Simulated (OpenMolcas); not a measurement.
## Run report: V⁴⁺, multiconfigurational calculation

V⁴⁺, among 6 point charges of −1 e at 1.85 Å, octahedron (Oh), whose field is part of the energies. Computed at this level: state-averaged SS-CASPT2, IPEA shift 0.25, imaginary shift 0.1 hartree, closed shells 3s 3p correlated, active space 1 electron in the shell 3d, basis ANO-RCC-VDZP, DKH2 scalar Hamiltonian, spin-orbit coupling by RASSI with atomic mean-field integrals (OpenMolcas).

Input file:
```
&GATEWAY
Coord
1

V 0.0 0.0 0.0
Basis=ANO-RCC-VDZP
Group=XYZ
NoMove
AngMom=0.0 0.0 0.0
AMFI
XField
3 Angstrom 0
1.850000 0.000000 0.000000 -1.000000
0.000000 1.850000 0.000000 -1.000000
0.000000 0.000000 1.850000 -1.000000
&SEWARD
&RASSCF
FileOrb=start.orb
Symmetry=1
Spin=2
nActEl=1 0 0
Inactive=3 6
Ras2=5 0
CIRoot=5 5 1
SDav=5
CIMx=300
Iter=120 100
PrWF=0.3
OrbListing=Nothing
MaxOrb=0
>>> COPY $Project.JobIph JOB001
&RASSI
NrOfJobIphs=1 5
1 2 3 4 5
IphNames
JOB001
EJob
SpinOrbit
DIPRint=1.0
SOCoupling=1000.0
Subsets=2
Property=9
'ANGMOM' 1 'ANGMOM' 2 'ANGMOM' 3 'MLTPL  1' 1 'MLTPL  1' 2 'MLTPL  1' 3
'AMFI' 1 'AMFI' 2 'AMFI' 3
SOProperty=3
'ANGMOM' 1 'ANGMOM' 2 'ANGMOM' 3
>>> COPY JOB001 $Project.JobIph
&CASPT2
Multistate=5 1 2 3 4 5
NoMult
Frozen=2 3
IPEA=0.25
Imaginary=0.1
MaxIter=60
WThr=0.0 0.3 0.05
PrWF=0.5
NoMix
```

The file start.orb holds starting orbitals from an earlier step. A driver script formed the levels outside the program, from RASSI's spin-orbit matrix and the CASPT2 energies (for multi-state variants, the effective Hamiltonian), averaged over the components of each term or state. The log and the time are those of the CASPT2 step.

Command:
```bash
OMP_NUM_THREADS=1 MOLCAS_MEM=1689 MOLCAS_PROJECT=a pymolcas a.inp > a.log  # once for each step of the input, in one work folder
```

Log (extracts):
```
--- CASPT2 ---
Orbital specifications:
      -----------------------

      Symmetry species                           1   2
                                                ag  au
      Frozen orbitals                            2   3
      Inactive orbitals                          1   3
      Active orbitals                            5   0
      Secondary orbitals                         7  13
      Deleted orbitals                           0   0
      Number of basis functions                 15  19
Type of calculation                        SS-CASPT2
      Fock operator                              state-specific
      IPEA shift                                 0.25
      Real shift                                 0.00
      Imaginary shift                            0.10
      The input orbitals will be transformed to quasi-canonical
Reference energy:        -951.5571782785
      E2 (Non-variational):      -0.1933642255
      Shift correction:          -0.0000666738
      E2 (Variational):          -0.1934308992
      Total energy:            -951.7506091777
      Residual norm:              0.0000002594
      Reference weight:           0.96629
      Contributions to the CASPT2 correlation energy
      Active & Virtual Only:          0.0000000000
      One Inactive Excited:          -0.0365705032
      Two Inactive Excited:          -0.1567937223
Reference energy:        -951.5571782784
      E2 (Non-variational):      -0.1933471860
      Shift correction:          -0.0000666444
      E2 (Variational):          -0.1934138305
      Total energy:            -951.7505921089
      Residual norm:              0.0000002574
      Reference weight:           0.96630
      Contributions to the CASPT2 correlation energy
      Active & Virtual Only:          0.0000000000
      One Inactive Excited:          -0.0365540174
      Two Inactive Excited:          -0.1567931686
::    CASPT2 Root  1     Total energy:   -951.75060918
::    CASPT2 Root  2     Total energy:   -951.75059211
::    CASPT2 Root  3     Total energy:   -951.75059209
::    CASPT2 Root  4     Total energy:   -951.73684370
::    CASPT2 Root  5     Total energy:   -951.73693661
```

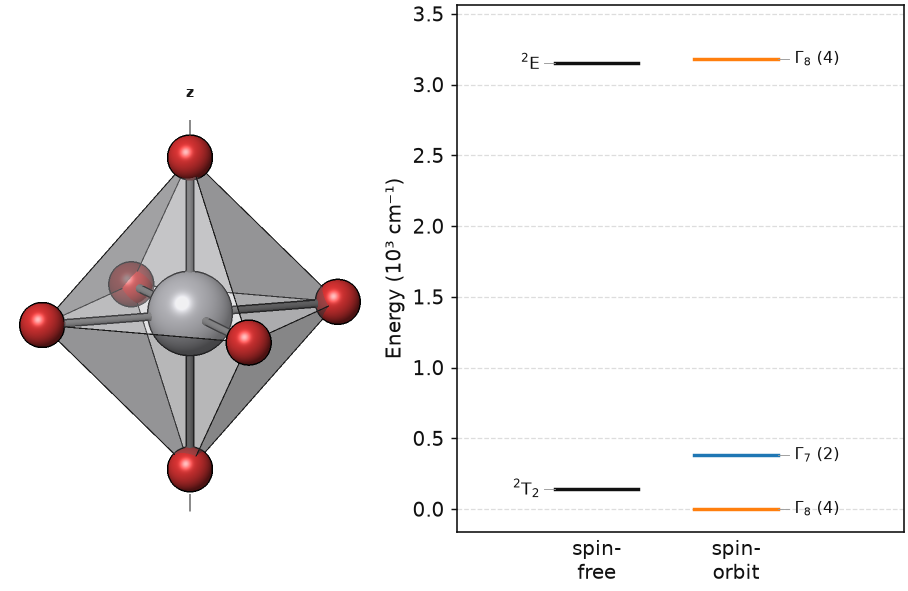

Fig. 1: V⁴⁺ (3d) among 6 point charges of −1 e at 1.85 Å, arranged as: octahedron (Oh), with its levels. Labels give the representation in O, Td, D4 or D3 as the site allows (double group for half-integer spin) where it could be assigned and, in brackets, the degeneracy; spin-free states, where drawn, share the zero of the spin-orbit levels. The ground level is Γ₈, 4-fold degenerate, 100 % from states of spin multiplicity 2. The next level lies at 381 cm⁻¹ (Γ₇). The lowest spin-free state is ²T₂, from the free-ion D term; of the same spin there follows at 3,010 cm⁻¹ (²E) above it. A ligand-field fit to the spin-free states gives |10Dq| = 3,010 cm⁻¹.

Results in brief:

```
                                 quantity                      value
                                  outcome                  converged
      energy of the lowest spin-free term         −951.75060 hartree
    energy of the lowest spin-orbit level         −951.75126 hartree
                CASPT2 correlation energy            −0.1934 hartree
largest spread among components of a term                  20.4 cm⁻¹
                  lowest reference weight                      0.966
                                 hardware  1 CPU thread, shared host
```

Notes:

To bear in mind: point charges lack covalency, field too small at true ligand charges.

Cost: a run of the OpenMolcas calculation behind this took 0.42 s of wall time on one thread (processor not recorded).
